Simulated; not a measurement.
# Cost against accuracy in the optics of MoSeS (model structure)

Settings are changed, step by step, from a base run on MoSeS (model structure). The cell was made here by substitution or stacking, whether or not such a phase is known.

Program: an electronic-structure code. Level of theory: DFT, PBE, plane-wave PAW, default files, scalar-relativistic, independent-particle optical response without local fields. Results are calculated unless marked as measured.

### 1. Starting point

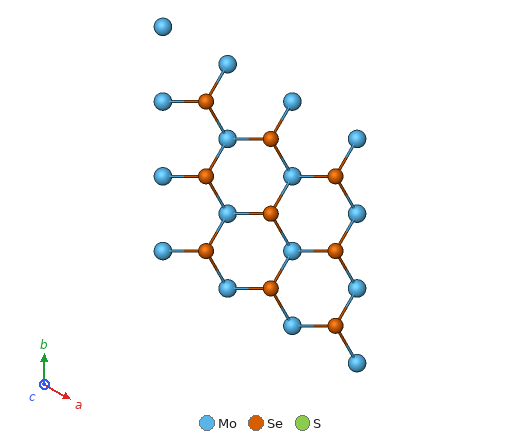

The cell as given, from above (molybdenum blue, selenium orange, sulfur green). 3×3×1 cells are drawn. Bonds to atoms that aren't drawn are left out. S lies hidden behind other atoms in this view. Some periodic images of atoms are drawn too.

The cell holds 3 atoms: 1 Mo, 1 Se and 1 S. Its edges and angles: a = 3.287 Å, b = 3.287 Å, c = 30.293 Å, α = 90.0°, β = 90.0°, γ = 120.0°. The S of the upper face replaced by Se in a single layer of MoS2. Vacuum lies along c. The height across the vacuum is the one that the program set for its solve, not the one typed.

Structure file:

```cif
data_structure
_symmetry_space_group_name_H-M 'P 1'
_symmetry_Int_Tables_number 1
_cell_length_a 3.2865
_cell_length_b 3.2865
_cell_length_c 30.2928
_cell_angle_alpha 90.000
_cell_angle_beta 90.000
_cell_angle_gamma 120.000
_cell_volume 283.36
loop_
_atom_site_label
_atom_site_type_symbol
_atom_site_fract_x
_atom_site_fract_y
_atom_site_fract_z
_atom_site_occupancy
Mo1 Mo 0.00000 0.00000 0.31576 1
Se2 Se 0.66667 0.33333 0.36934 1
S3 S 0.66667 0.33333 0.26217 1
```

### 2. Relaxation

The structure was built or cut out here, so it is relaxed before any spectrum is computed.

This step: DFT, PBE, plane-wave PAW, default files, scalar-relativistic, relaxation.

Contents of input.yaml:

```yaml
crystal:
  lattice:
    - [3.28653159, 0.0, 0.0]
    - [-1.6432658, 2.84621985, 0.0]
    - [0.0, 0.0, 19.130296]
  atoms:
    - { symbol: Mo, position: [0.0, 0.0, 0.5] }
    - { symbol: Se, position: [0.66666667, 0.33333333, 0.5848495] }
    - { symbol: S, position: [0.66666667, 0.33333333, 0.4151505] }
  periodic: [true, true, false]
kpoints:
  mp_grid: { grid: [9, 9, 1] }
scf:
  occupations: { method: fermi_dirac, width: 0.05 }
hamiltonian:
  xc: pbe
  pseudopotentials: { kind: paw }
output:
  forces: true
  stress: true
relax:
  f_tol: 0.02
  max_steps: 50
  cell: {}
```

Run with:

```
> dft run input.yaml --threads 4 --pin off --max-ram 8192MiB --backend cpu --events-out ev --progress --plain --runs-dir out
```

Numbers of over 12 decimals in the logs are rounded to 6 here.

Output:

```text
[...]
F+E_penalty+E_count = -11329.49428920 eV   max|allowed force component| = 7.649e-4 eV/Å   (the final SCF, on the basis selected at the relaxed cell)
  cell:  # Å, volume = 277.3052 Å³
    - [3.251203, 2.8557202184225276e-9, 0]
    - [-1.625602, 2.815624, 0]
    - [0, 0, 30.292784]
  atoms:
    - { symbol: Mo, position: [2.5331942538772792e-17, 0, 0.313821] }
    - { symbol: Se, position: [0.666667, 0.333333, 0.370072] }
    - { symbol: S, position: [0.666667, 0.333333, 0.263378] }
[key lines of the parts left out:]
SCF converged after 7 iterations
Free energy (F): -11329.494289 eV
Fermi energy:    -4.852072 eV
P = ½ c Tr σ = 0.0012 N/m
```

Wall time 18 s (4 threads of Intel Xeon Platinum 8259CL at 2.50GHz (Skylake/Cascade Lake), shared host); peak memory 0.64 GiB.

With the open boundary the program solves in a cell lengthened to 30.3 Å along the normal; volumes below are of that cell.

Relaxation path:

```csv
step,energy less that of the first step (eV),largest force component (eV/Å),volume (Å³)
1,0.0000,2.2899,283.36
2,-0.0887,1.2235,277.65
3,-0.1159,0.1174,277.28
4,-0.1165,0.0340,277.27
5,-0.1166,0.0008,277.31
6*,-0.1164,0.0008,277.31
```

Relaxation steps marked * repeat the geometry before them on a plane-wave basis chosen anew for their cell, so energy and pressure can jump there.

Forces are held to the 6 operations that the run works with; a distortion that breaks them can't arise in this run.

```csv
cell as run,before,after,change
a (Å),3.287,3.251,-1.1 %
b (Å),3.287,3.251,-1.1 %
```

The atoms that moved most (Å, along periodic axes as changes of fractional coordinates times the final cell, across vacuum about the mean position):

```csv
atom,dx,dy,dz,length
Mo1,0.000,0.000,-0.059,0.059
S3,0.000,0.000,0.036,0.036
Se2,0.000,0.000,0.022,0.022
```

Final coordinates:

```xyz
3
Lattice="3.2512 0.0000 0.0000 -1.6256 2.8156 0.0000 0.0000 0.0000 30.2928" Properties=species:S:1:pos:R:3
Mo    0.0000    0.0000    9.5065
Se    1.6256    0.9385   11.2105
S     1.6256    0.9385    7.9784
```

The relaxation ends with a largest force component of 7.6e-4 eV/Å.

### 3. Spectrum

The spectrum is a sum over vertical transitions between filled and empty bands at the fixed density, so many empty bands are needed.

This step: DFT, PBE, plane-wave PAW, default files, scalar-relativistic, independent-particle optical response without local fields.

Contents of input.yaml:

```yaml
crystal:
  lattice:
    - [3.2512030372, 2.9e-09, 0.0]
    - [-1.6256015211, 2.8156244216, 0.0]
    - [0.0, 0.0, 30.2927842018]
  atoms:
    - { symbol: Mo, position: [0.0, 0.0, 0.313820832] }
    - { symbol: Se, position: [0.6666666667, 0.3333333333, 0.370071588] }
    - { symbol: S, position: [0.6666666667, 0.3333333333, 0.2633775242] }
  periodic: [true, true, false]
kpoints:
  mp_grid: { grid: [9, 9, 1] }
scf:
  occupations: { method: fixed }
hamiltonian:
  xc: pbe
  pseudopotentials: { kind: paw }
output:
  optics:
    e_range: [0, 12]
    de: 0.05
    sigma: 0.15
    nscf_kmesh: { grid: [18, 18, 1] }
    bands: { spectra_wanted_up_to: 12 }
```

Output:

```text
[...]
Crystal: 3 atoms, lattice volume = 277.305 Å³
Basis set: ecut = 420 eV, 5525 PW (Γ)
Bands: 22, of which v1, the nominal top of the filled ones, is band 18 counted from 1 (17 counted from 0)
[...]
k-points: 12 of 81 (time reversal used)
[...]
SCF 1 converged in 12 iterations: F = -11329.494270 eV  dr2 = 3.13e-12
[...]
SCF converged after 12 iterations
Free energy (F): -11329.494270 eV
[...]
Fermi energy:    -5.644345 eV
[...]
(head of the table of spectra)
# eps_inf(xx yy zz) = 4.308905 4.308905 2.646428
# eps_inf_bands = all
# eps_inf_summed_bands(xx yy zz) = 4.289961 4.289961 2.629310
# eps_inf_completed(xx yy zz) = 4.308905 4.308905 2.646428
# k_sum = mesh_cells
# eps2_relative_error = 0.0005
# eps_inf_relative_error = 0.0040
# f_sum_n_eff(xx yy zz) = 20.285954 20.285954 20.564182 of n_electrons = 36.000000
# f_sum_n_eff_momentum_only(xx yy zz) = 20.086025 20.086025 20.292296
# n_bands = 53
# n_bands_set_by = photon_energy
# valid_up_to_ev = 16.063567
# evaluated_top_ev = 83.100000
# all_electron_strengths = true
# band_completion = completed
# lanczos_steps = 7
# wanted_up_to_ev = 12.000000
# change_inside_cells = 0.0004 (estimated)
```

Run time: 47 s. Hardware: 4 threads; peak memory 1.4 GiB.

Read-outs, printed or worked out from the files:

| Quantity | Value |
| --- | --- |
| static polarisability along x | 7.977 Å |
| onset (0.5 % absorbance, or the direct gap if higher) | 1.567 eV |
| strongest absorbance peak | 2.922 eV |
| peak absorbance | 23.52 % |
| least direct gap on the mesh | 1.567 eV |
| bands summed | 53 |
| spectra valid up to | 16.06 eV |
| program's estimate of the k-sum error in Im epsilon | 0.05 % |
| electrons in the f-sum | 20.29 |

The absorbance of the free sheet, E ∥ x or y has structure finer than the step of the table below, so its rows give means over 0.5 eV, whole bins alone (the curve runs from 0 to 12 eV). Peaks (eV: height): 2.90: 23.4, 3.55: 18.1, 4.85: 16.8, 5.85: 15.2, 10.10: 16.5.

Table of absorbance of the free sheet, E ∥ x or y by photon energy; means over each step:

```csv
photon energy (eV),"absorbance of the free sheet, E ∥ x or y (%)"
1.0,4.0e-4
1.5,1.73
2.0,5.83
2.5,16.2
3.0,19.4
3.5,16.6
4.0,17.0
4.5,14.1
5.0,14.9
5.5,13.9
6.0,14.6
6.5,10.2
7.0,7.59
7.5,6.16
8.0,4.88
8.5,7.57
9.0,8.58
9.5,10.7
10.0,15.5
10.5,15.4
11.0,14.2
11.5,12.4
```

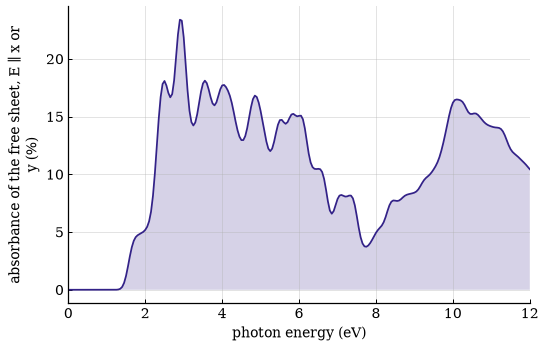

Absorbance of the free sheet, E ∥ x or y, plotted against photon energy.

### 4. Uniaxial strain, x -2.0 %

Deforming the cell changes overlaps and with them gaps and oscillator strengths.

Edit input.yaml of step 3 so:

```diff
@@ -2,4 +2,4 @@
   lattice:
-    - [3.2512030372, 2.9e-09, 0.0]
-    - [-1.6256015211, 2.8156244216, 0.0]
+    - [3.1861789764, 2.9e-09, 0.0]
+    - [-1.5930894906, 2.8156244216, 0.0]
     - [0.0, 0.0, 30.2927842018]
@@ -11,3 +11,3 @@
 kpoints:
-  mp_grid: { grid: [9, 9, 1] }
+  mp_grid: { grid: [10, 10, 1] }
 scf:
```

Output:

```text
[...]
Crystal: 3 atoms, lattice volume = 271.759 Å³
Basis set: ecut = 420 eV, 5397 PW (Γ)
Bands: 22, of which v1, the nominal top of the filled ones, is band 18 counted from 1 (17 counted from 0)
[...]
k-points: 31 of 100 (time reversal used)
[...]
SCF 1 converged in 13 iterations: F = -11329.477169 eV  dr2 = 2.53e-12
[...]
SCF converged after 13 iterations
Free energy (F): -11329.477169 eV
[...]
Fermi energy:    -5.689887 eV
[...]
(head of the table of spectra)
# eps_inf(xx yy zz) = 4.229830 4.286069 2.662039
# eps_inf_bands = all
# eps_inf_summed_bands(xx yy zz) = 4.210604 4.266647 2.644628
# eps_inf_completed(xx yy zz) = 4.229830 4.286069 2.662039
# k_sum = mesh_cells
# eps2_relative_error = 0.0005
# eps_inf_relative_error = 0.0039
# f_sum_n_eff(xx yy zz) = 20.311052 20.288688 20.581083 of n_electrons = 36.000000
# f_sum_n_eff_momentum_only(xx yy zz) = 20.101911 20.084509 20.297497
# n_bands = 52
# n_bands_set_by = photon_energy
# valid_up_to_ev = 15.690333
# evaluated_top_ev = 83.000000
# all_electron_strengths = true
# band_completion = completed
# lanczos_steps = 8
# wanted_up_to_ev = 12.000000
# change_inside_cells = 0.0004 (estimated)
```

Elapsed: 98 s, on 4 threads; peak memory 2.2 GiB.

This step gave:

| Property | Result |
| --- | --- |
| static polarisability along x | 7.786 Å |
| onset (0.5 % absorbance, or the direct gap if higher) | 1.658 eV |
| strongest absorbance peak | 3.064 eV |
| peak absorbance | 23.91 % |
| least direct gap on the mesh | 1.658 eV |
| bands summed | 52 |
| spectra valid up to | 15.69 eV |
| electrons in the f-sum | 20.31 |

The atoms keep their fractional positions in the strained cell; they aren't relaxed.

The static polarisability goes from 7.98 to 7.79 Å, the least direct gap goes from 1.57 to 1.66 eV, the onset goes from 1.57 to 1.66 eV and the strongest peak goes from 2.92 to 3.06 eV, at 2.1 times the base run's time.

### 5. Spin-orbit coupling

Does spin-orbit coupling matter here? It needs spinor wave functions, so it costs several times more.

This step: DFT, PBE, plane-wave PAW, default files, with spin-orbit coupling, independent-particle optical response without local fields.

input.yaml, the sections that differ from step 4:

```yaml
crystal:
  lattice:
    - [3.2512030372, 2.9e-09, 0.0]
    - [-1.6256015211, 2.8156244216, 0.0]
    - [0.0, 0.0, 30.2927842018]
  atoms:
    - { symbol: Mo, position: [0.0, 0.0, 0.313820832] }
    - { symbol: Se, position: [0.6666666667, 0.3333333333, 0.370071588] }
    - { symbol: S, position: [0.6666666667, 0.3333333333, 0.2633775242] }
  periodic: [true, true, false]
kpoints:
  mp_grid: { grid: [9, 9, 1] }
hamiltonian:
  xc: pbe
  pseudopotentials: { kind: paw_fr }
magnetization:
  noncollinear: true
  spin_orbit: true
# scf, output: as in step 4
```

Output:

```text
[...]
Crystal: 3 atoms, lattice volume = 277.305 Å³
Basis set: ecut = 420 eV, 5525 PW (Γ)
Bands: 44, of which v1, the nominal top of the filled ones, is band 36 counted from 1 (35 counted from 0)
[...]
k-points: 12 of 81 (time reversal used)
[...]
SCF 1 converged in 16 iterations: F = -11330.832439 eV  dr2 = 7.53e-12
[...]
SCF converged after 16 iterations
Magnetization: |M| = 0.0000 μB,  M = (+0.0000, +0.0000, +0.0000) μB
[...]
Free energy (F): -11330.832439 eV
[...]
Fermi energy:    -5.566961 eV
[...]
(head of the table of spectra)
# eps_inf(xx yy zz) = 4.316622 4.316622 2.646469
# eps_inf_bands = all
# eps_inf_summed_bands(xx yy zz) = 4.297383 4.297383 2.629093
# eps_inf_completed(xx yy zz) = 4.316622 4.316622 2.646469
# k_sum = mesh_cells
# eps2_relative_error = 0.0097
# eps_inf_relative_error = 0.0039
# f_sum_n_eff(xx yy zz) = 20.254633 20.254633 20.534330 of n_electrons = 36.000000
# f_sum_n_eff_momentum_only(xx yy zz) = 20.060504 20.060504 20.266261
# n_bands = 105
# n_bands_set_by = photon_energy
# valid_up_to_ev = 15.984987
# evaluated_top_ev = 83.250000
# all_electron_strengths = true
# band_completion = completed
# lanczos_steps = 8
# wanted_up_to_ev = 12.000000
# change_inside_cells = 0.0004 (estimated)
```

Elapsed: 4.1 min, on 4 threads; peak memory 2.9 GiB; 15 min of CPU time.

Read-outs, printed or worked out from the files:

- static polarisability along x: 7.995 Å
- onset (0.5 % absorbance, or the direct gap if higher): 1.472 eV
- strongest absorbance peak: 2.912 eV
- peak absorbance: 22.79 %
- least direct gap on the mesh: 1.472 eV
- bands summed: 105
- spectra valid up to: 15.98 eV
- program's estimate of the k-sum error in Im epsilon: 0.97 %
- electrons in the f-sum: 20.25

The absorbance of the free sheet has structure finer than the step of the table below, so its rows give means over 0.5 eV, whole bins alone (the curve runs from 0 to 12 eV). Peaks (eV: height): base run 2.90: 23.4, 3.55: 18.1, 4.85: 16.8, 5.85: 15.2, 10.10: 16.5; spin-orbit coupling 2.90: 22.8, 4.85: 16.7, 6.00: 15.2, 10.15: 16.5.

The runs together. The absorbance of the free sheet by photon energy; means over each step:

```csv
photon energy (eV),base run (%),spin-orbit coupling (%)
0.5,0,0
1.0,4.0e-4,0.00378
1.5,1.73,1.82
2.0,5.83,5.88
2.5,16.2,16.4
3.0,19.4,19.3
3.5,16.6,16.4
4.0,17.0,16.5
4.5,14.1,14.4
5.0,14.9,14.9
5.5,13.9,13.8
6.0,14.6,14.6
6.5,10.2,10.2
7.0,7.59,7.68
7.5,6.16,6.16
8.0,4.88,5.01
8.5,7.57,7.54
9.0,8.58,8.57
9.5,10.7,10.7
10.0,15.5,15.4
10.5,15.4,15.4
11.0,14.2,14.1
11.5,12.4,12.5
```

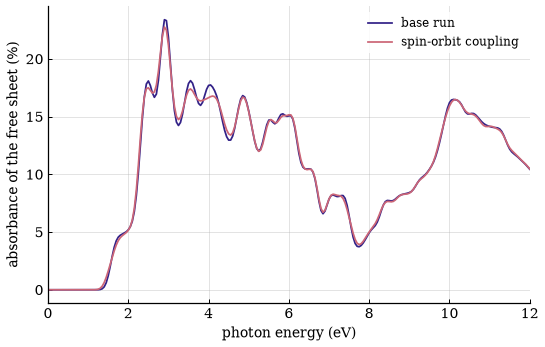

Absorbance of the free sheet, plotted against photon energy.

The static polarisability goes from 7.98 to 8.00 Å, the least direct gap goes from 1.57 to 1.47 eV, the onset goes from 1.57 to 1.47 eV and the strongest peak goes from 2.92 to 2.91 eV, at 5.3 times the base run's time.

### 6. Another setting tried

In this try the input is made faulty on purpose, to show what that does.

This step: DFT, PBE, plane-wave PAW, default files, scalar-relativistic, independent-particle optical response without local fields.

Edit input.yaml of step 5 so:

```diff
@@ -14,8 +14,7 @@
   occupations: { method: fixed }
+  max_iter: 2
+  convergence: { accept_max_iter: true }
 hamiltonian:
   xc: pbe
-  pseudopotentials: { kind: paw_fr }
-magnetization:
-  noncollinear: true
-  spin_orbit: true
+  pseudopotentials: { kind: paw }
 output:
```

Output:

```text
Warning: scf.convergence.dr2_threshold = 1e-7 eV is looser than 1e-11 eV, the default for `output.optics` on PAW and all-electron files, and scf.convergence.accept_max_iter lets an SCF close with it unmet: empty levels that such a close leaves unsettled move lines of the spectra; remove scf.convergence.accept_max_iter, and set scf.convergence.dr2_threshold to the tightest value that every SCF of the run reaches
settings of this run that can trade accuracy for cost: scf.convergence.accept_max_iter: true. Do not mix this run's numbers with those of runs without the same settings; the input reference describes each key
Engine: dft, x86_64-unknown-linux-gnu
Pseudopotentials: kind: paw
Pseudopotential: Mo, paw, valence charge 14, recommended cutoff 420 eV (normal), Mo.paw
Pseudopotential: Se, paw, valence charge 16, recommended cutoff 420 eV (normal), Se.paw
Pseudopotential: S, paw, valence charge 6, recommended cutoff 420 eV (normal), S.paw
Functional definition: PBE
  parameter kappa = 0.804
  parameter beta = 0.066725
  exchange = pbe_x(kappa = kappa, mu = beta*pi^2/3)
  correlation = pbe_c(beta = beta)
Crystal: 3 atoms, lattice volume = 277.305 Å³
Basis set: ecut = 420 eV, 5525 PW (Γ)
Bands: 22, of which v1, the nominal top of the filled ones, is band 18 counted from 1 (17 counted from 0)
Symmetry: 6 space group operations
Space group: P3m1 (ITA 156), of the structure as read, at distance tolerance 6.5e-5 Å
k-points: 12 of 81 (time reversal used)
Non-local potential: Mo, projectors of the file, l = 0: 3, l = 1: 2, l = 2: 2, l = 3: 1
Non-local potential: Se, projectors of the file, l = 0: 2, l = 1: 2, l = 2: 3, l = 3: 1
Non-local potential: S, projectors of the file, l = 0: 2, l = 1: 2, l = 2: 2
PAW form: soft (Blöchl's): semilocal exchange-correlation on the pseudo side does not see the compensation charge
PAW one-centre angular grid: Mo, 590 points (default); XC on 64 Gauss nodes
PAW one-centre angular grid: Se, 590 points (default); XC on 64 Gauss nodes
PAW one-centre angular grid: S, 110 points (default); XC on 64 Gauss nodes
Initial density: superposition of atomic densities (neutral atoms: chi_scale 0, normalization atom), corrected by the library's trained network
Initial wavefunctions: pseudopotential atomic-orbital guess
Functional: x = pbe(κ = 0.804, μ = 0.219515), c = pbe(β = 0.066725)
SCF iter   1: F=—  HF=-11329.497675 eV  |F-HF|=—  |Δ(HF+E_count)|=         —  Δρ=2.92e-3  dr2=1.42e-1  ethr=1.77e-3  ⟨swp⟩=14.2  Hψ=4154  notcnv=0
preconditioner: auto → Resta (q_TF=auto, 1.941 Å⁻¹)  ε∞=2.5  [insulator: Δε(μ)=1.519 eV  Ē_g=7.809 eV  n_scr=18 (ndim 8)  ℏωp=9.5 eV  f_vac=0.768  ε∞_Penn≈2.5  vacuum switching on, ρ_ref=4.4e-3 e/Å³]
SCF iter   2: F=-11329.157788 eV  HF=-11329.523304 eV  |F-HF|=3.66e-1  |Δ(HF+E_count)|=   2.56e-2  Δρ=3.70e-3  dr2=3.77e-1  ethr=3.95e-4  ⟨swp⟩=11.1  Hψ=2345  notcnv=0
stopped at the declared iteration budget: scf.max_iter = 2 spent with dr2 = 3.8e-1 eV against the standard gate 1.0e-7 eV (scf.convergence.accept_max_iter; the run is reported unconverged — every observable carries the unconverged density's error)
SCF 1 stopped at its iteration budget after 2 iterations (unconverged): F = -11329.157788 eV  dr2 = 3.77e-1
  greatest PAW one-centre occupation: 1.000 electrons in one spin orbital (limit 2), on the Se atom at site 1 (counted from 0), in its partial waves of l = 2
NSCF: frozen V_eff on 37 k-points
NSCF: frozen V_eff on 1 k-points
[...]
output.optics: what the bands over the 53 summed would add to eps1, eps2 and the energy-loss function is held between a lower and an upper bound (7 Lanczos steps). eps1, eps2 and their loss function (loss_summed_bands) are given on every row as the summed bands alone make them. Along an axis, on a row where the two bounds hold the loss function to about 1 % of the greater of itself and 0.5 % of |1/eps|, its cell (loss_completed) is given, with the completed eps1 and eps2 that it is formed of (a cell that is left empty reads nan in the table and null in the record). The two bounds hold it so along every axis on all 241 rows up to 12.000 eV. [rest of the remark cut]
SCF stopped at the declared iteration budget after 2 iterations (unconverged)
Free energy (F): -11329.157788 eV
Harris-Foulkes:  -11329.523304 eV  (|F-HF|=3.66e-1)
Internal energy: -11329.157788 eV  (E = F + TS)
E sigma→0 (E₀):  -11329.157788 eV
Fermi energy:    -5.709466 eV
--- Per-component energies (eV) ---
  E_band       = -1095.303882
  E_kinetic    = 667.332664
  E_local      = -81431.118739  (includes V_loc(G=0)·N_el)
  E_nonlocal   = -422.354563
  E_hartree    = 40209.592348
  E_xc         = -385.108869
  E_vxc        = -415.053365  (∫ρ·V_xc dr)
  E_paw        = -5714.540091  (= ΣΔE_a)
  E_vpaw       = 68.675116  (= ΣTr[D̂ρ^β])
  E_aug_tail   = -0.000558  (compensation charges beyond the density's cutoff)
  E_ewald      = 35747.040018
  E_smearing   = -0.000000  (= −TS)
  E_closure    = 0.000001  (closes the sum)
  Σ components = -11329.157788   (vs F -11329.157788, Δ=0.00e0)
--- Band table (eV; the first three rows and the last of 12) ---
  k-point 0: bands = [... 14 lower, -7.5005, -6.8595, -6.8595, -5.7522, -3.0018, -3.0018, -2.4227, -2.4227]
  k-point 1: bands = [... 14 lower, -7.9013, -7.0487, -6.6917, -5.8425, -3.2194, -3.0585, -2.9370, -2.4510]
  k-point 2: bands = [... 14 lower, -8.1192, -7.1282, -6.8910, -6.2659, -3.6937, -3.2717, -3.0580, -2.0659]
  k-point 11: bands = [... 14 lower, -9.1579, -8.5600, -7.7642, -5.7095, -4.1548, -2.8552, -2.3985, -1.1081]
  the weakly bound empty levels are not read free of the cell's end (unsolved_band_table)
settings of this run that can trade accuracy for cost: scf.convergence.accept_max_iter: true. Do not mix this run's numbers with those of runs without the same settings; the input reference describes each key
```

Run time: 41 s. Hardware: 4 threads; peak memory 1.5 GiB.

No converged result was reached; the numbers in the log don't describe the system.

The fault put into the input: a ground state stopped after two or three iterations (scf.convergence = {"accept_max_iter": true}).

The cure is to go back to the base run's input.

(Part 1 of 2 ends here.)

[Logs are printed without paths, hosts, clocks, repeated set-up lines and the standing remarks that a program may print on its own settings, such as how far it seeks lower states.]

[Hosts, paths, dates, database ids (printed as entryN), source tags and the programs' standing remarks are cut or masked in the printed files.]
